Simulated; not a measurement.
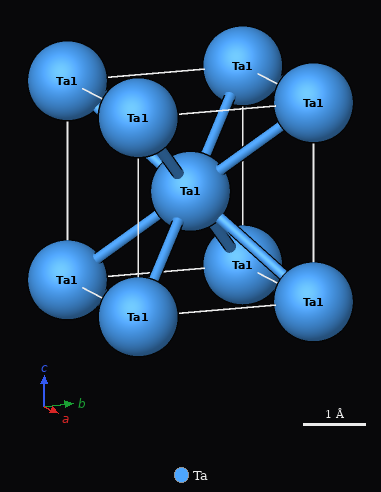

Figure 1. The structure as given in the input (ball-and-stick view of the cell 2 times as large as that of the calculation, set on its symmetry axes, seen slightly off an axis; atoms are numbered from 1 in the order of the input).

Single-point calculation, with input and output: Ta

System: Ta (I4/mmm, 1 atom in the cell).
Method: DFT PBEsol, scalar-relativistic, plane waves, PAW, PAW set soft_1, no spin polarisation.

The structure derives from an entry of the Crystallography Open Database. Figures and captions count atoms from 1; the log counts them from 0 in places.

### Input file
```yaml
crystal:
  lattice:
    - [-1.5331309678, 1.5331309678, 1.6521019309]
    - [1.5331309678, -1.5331309678, 1.6521019309]
    - [1.5331309678, 1.5331309678, -1.6521019309]
  atoms:
    - { symbol: Ta, position: [0.0, 0.0, 0.0] }
basis:
  ecutwfc: 420
kpoints:
  mp_grid: { grid: [22, 22, 22] }
hamiltonian:
  xc: pbesol
  pseudopotentials: { kind: paw, paw: { folder: soft_1 } }
scf:
  occupations: { method: gaussian, width: 0.15 }
output:
  forces: true
  stress: true
  eigenvalues: true
  write_density: true
  write_potential: true
  elf: true
  volumetric_format: npy
```

Launch command:
```bash
dft run input.yaml --threads 1 --pin off --max-ram 2048MiB --backend cpu --events-out ev --progress --plain --runs-dir out
```

### Log
```
Warning: [file] the record states the generating functional pbe (its physics header spells it `PBE`), which answers neither for hamiltonian.xc's functional nor for the pbesol family's — results may be inconsistent (PPs are generated against a specific XC)
Engine: dft, aarch64-unknown-linux-gnu
Pseudopotentials: kind: paw
Pseudopotential: Ta, paw, valence charge 13, recommended cutoff 420 eV (normal), [file]
Functional definition: PBEsol
  exchange = pbesol_x
  correlation = pbesol_c
Crystal: 1 atoms, lattice volume = 15.533 Å³
Basis set: ecut = 420 eV, 321 PW (Γ), exchange–correlation on 40×40×40 points (8 copies of the dense FFT grid, shifted against one another)
Bands: 11, of which v1, the nominal top of the filled ones, is band 7 counted from 1 (6 counted from 0)
Symmetry: 16 space group operations
Space group: I4/mmm (ITA 139), of the structure as read, at distance tolerance 2.5e-5 Å
k-points: 834 of 10648
Non-local potential: Ta, projectors of the file, l = 0: 3, l = 1: 2, l = 2: 2, l = 3: 1
PAW form: soft (Blöchl's): semilocal exchange-correlation on the pseudo side does not see the compensation charge
PAW frozen core: Ta, regenerated for the run's functional, and the local potential with it (the file was generated under x = pbe(κ = 0.804, μ = 0.2195149727645171), c = pbe(β = 0.06672455060314922))
PAW one-centre angular grid: Ta, 590 points (default); XC on 64 Gauss nodes
Initial density: superposition of atomic densities (chi_scale 0.1, normalization cell)
Initial wavefunctions: pseudopotential atomic-orbital guess
Functional: x = pbesol(κ = 0.804, μ = 0.12345679012345678), c = pbesol(β = 0.046)
SCF iter   1: F=—  HF=-9807.273046 eV  |F-HF|=—  |Δ(HF+E_count)|=         —  Δρ=4.02e-2  dr2=2.31e-1  ethr=3.10e-3  ⟨swp⟩=5.0  Hψ=47366  notcnv=0
preconditioner: auto → none  [metal: Δε(μ)=0.002 eV  Ē_g=9.729 eV  σ=0.150 eV  W_gap=0.01  n_scr=0 (ndim 8)  ℏωp=21.1 eV  f_vac=0.000  D(μ)=1.05/eV (n_scr^D=12)]
SCF iter   2: F=—  HF=-9807.182079 eV  |F-HF|=—  |Δ(HF+E_count)|=   9.10e-2  Δρ=1.49e-2  dr2=1.75e-2  ethr=1.77e-3  ⟨swp⟩=2.7  Hψ=21875  notcnv=0  defer=204
SCF iter   3: F=—  HF=-9807.179242 eV  |F-HF|=—  |Δ(HF+E_count)|=   2.84e-3  Δρ=4.18e-3  dr2=8.33e-4  ethr=1.35e-4  ⟨swp⟩=2.6  Hψ=12310  notcnv=0  defer=204
SCF iter   4: F=—  HF=-9807.179327 eV  |F-HF|=—  |Δ(HF+E_count)|=   8.53e-5  Δρ=9.44e-5  dr2=2.82e-7  ethr=6.41e-6  ⟨swp⟩=1.0  Hψ=8970  notcnv=0  defer=204
SCF iter   5: F=—  HF=-9807.179327 eV  |F-HF|=—  |Δ(HF+E_count)|=   4.20e-7  Δρ=2.50e-5  dr2=1.67e-8  ethr=7.69e-10  ⟨swp⟩=10.0  Hψ=62305  notcnv=0
SCF iter   6: F=-9807.179327 eV  HF=-9807.179327 eV  |F-HF|=3.62e-10  |Δ(HF+E_count)|=   2.01e-9  Δρ=3.90e-6  dr2=5.75e-10  ethr=1.29e-10  ⟨swp⟩=4.6  Hψ=43825  notcnv=0
SCF 1 converged in 6 iterations: F = -9807.179327 eV  dr2 = 5.75e-10
  greatest PAW one-centre occupation: 0.999 electrons in one spin orbital (limit 2), on the Ta atom at site 0 (counted from 0), in its partial waves of l = 0
```

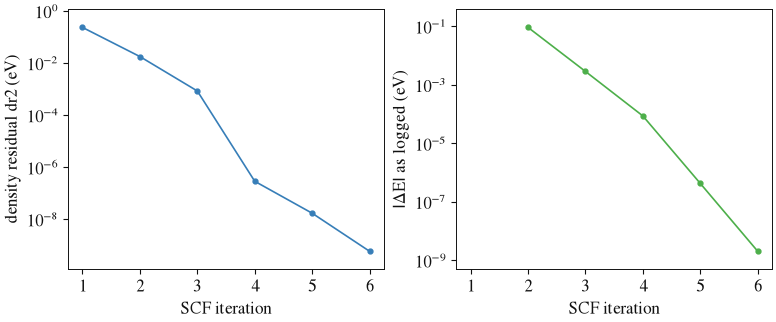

Figure 2. Convergence of the self-consistent field: density residual dr2 and size of the energy change against the SCF iteration. The residual falls at every step.

```
SCF converged after 6 iterations
Free energy (F): -9807.179327 eV
Harris-Foulkes:  -9807.179327 eV  (|F-HF|=3.62e-10)
Internal energy: -9807.167043 eV  (E = F + TS)
E sigma→0 (E₀):  -9807.173185 eV
Entropy (-TS):   -0.012284 eV (-12.284 meV/atom)
Fermi energy:    21.685917 eV
--- Per-component energies (eV) ---
  E_band       = -62.704080
  E_kinetic    = 400.719814
  E_local      = -463.441241  (includes V_loc(G=0)·N_el)
  E_nonlocal   = -8.205985
  E_hartree    = 175.214909
  E_xc         = -321.452717
  E_vxc        = -236.879560  (∫ρ·V_xc dr)
  E_paw        = -8181.700233  (= ΣΔE_a)
  E_vpaw       = -105.326921  (= ΣTr[D̂ρ^β])
  E_aug_tail   = 0.000102  (compensation charges beyond the density's cutoff)
  E_ewald      = -1408.515403
  E_core_change = 0.213713  (= ΣΔE_core)
  E_smearing   = -0.012284  (= −TS)
  E_closure    = 0.000000  (closes the sum)
  Σ components = -9807.179327   (vs F -9807.179327, Δ=0.00e0)
--- Forces (eV/Å), atoms counted from 1 ---
  atom   1  Ta     0.00000000    -0.00000000     0.00000000
  max |Σ_I F_I| component: 3.08e-33 eV/Å
--- Stress (GPa, compression-positive) ---
       38.816933       0.000000      -0.000000
        0.000000      38.816933      -0.000000
        0.000000      -0.000000      25.846589
  P = ⅓ Tr σ = 34.4935 GPa (344.935 kbar)
--- Band table (eV; the first three rows and the last of 834) ---
  k-point 0: bands = ["-45.0624", "-10.7272", "-10.7186", "-10.7186", "13.2074", "22.0515", "22.0515", "23.1243", "25.3469", "26.8554", "35.9758"]
  k-point 1: bands = ["-45.0578", "-10.7615", "-10.7414", "-10.7208", "13.3262", "21.9607", "22.1651", "23.0809", "25.3660", "26.7131", "36.1847"]
  k-point 2: bands = ["-45.0443", "-10.8854", "-10.7828", "-10.7273", "13.6722", "21.7065", "22.5034", "22.9267", "25.4266", "26.4023", "36.7921"]
  k-point 833: bands = ["-44.6870", "-12.1929", "-11.9063", "-11.9063", "16.7278", "17.0117", "29.5610", "29.9362", "29.9362", "30.4690", "32.3587"]
```

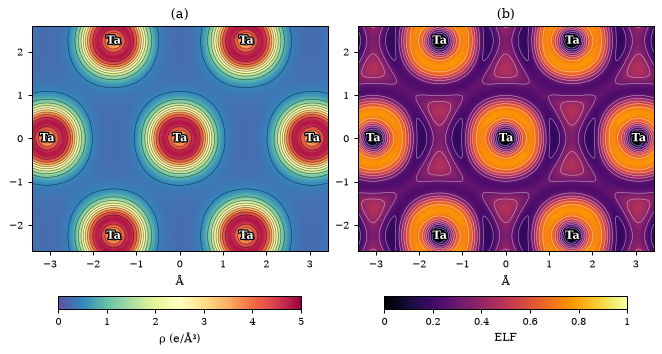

Figure 3. (a) valence charge density (pseudo); (b) ELF on the (011̄) plane of the conventional cell. Atoms in the plane: Ta. Ta–Ta (2.73 Å): the density is about 0.37 e/Å³ at the midpoint; the ELF is about 0.30 at the midpoint (no shared electron pair). Away from the nuclei the density in this plane falls to 0.28 e/Å³ at its lowest. The strong features right at Ta lie inside the PAW spheres (semicore, d or f shells) and say nothing about bonding. The fields are those of the smooth PAW valence density.

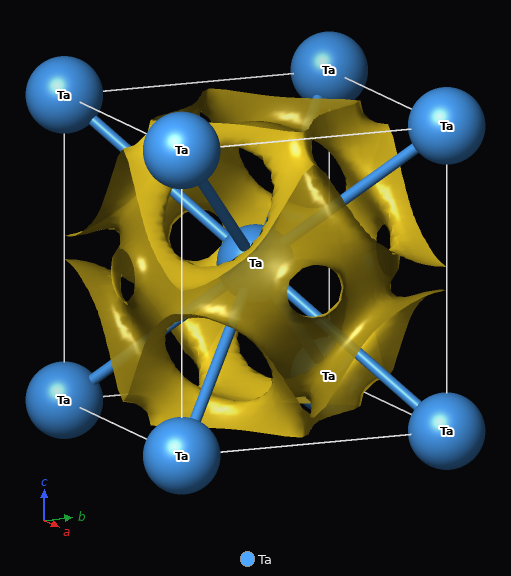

Figure 4. Isosurface of the ELF at 0.4 (yellow), seen slightly off an axis. Only the valence region is drawn (cores and ρ < 0.01 e/Å³ removed). Sticks mark near contacts. The outline is the cell set on symmetry axes. Values along the shortest contacts: Ta–Ta (2.73 Å): the ELF is about 0.30 at the midpoint; no shared electron pair.

### Results in brief

```json
{"quantity": "outcome", "value": "converged"}
{"quantity": "space group (tolerance 0.01 Å)", "value": "I4/mmm (139)"}
{"quantity": "electrons treated", "value": "13"}
{"quantity": "free energy", "value": "−9807.1793 eV"}
{"quantity": "Fermi energy", "value": "21.686 eV"}
{"quantity": "gap on the k-point mesh", "value": "none (metallic)"}
{"quantity": "pressure", "value": "34.49 GPa"}
{"quantity": "largest force (length of the vector)", "value": "under 0.001 eV/Å"}
{"quantity": "hardware", "value": "1 thread of Arm Neoverse V2, 24 GiB of memory available, shared host"}
{"quantity": "wall time", "value": "9.4 s"}
{"quantity": "peak memory", "value": "0.4 GiB"}
```

### Remarks

The program warns: the PAW datasets were made with another functional. Spin–orbit coupling is left out, which matters for Ta. The cell is under a pressure of 34 GPa at this level, so it is not at its equilibrium volume.
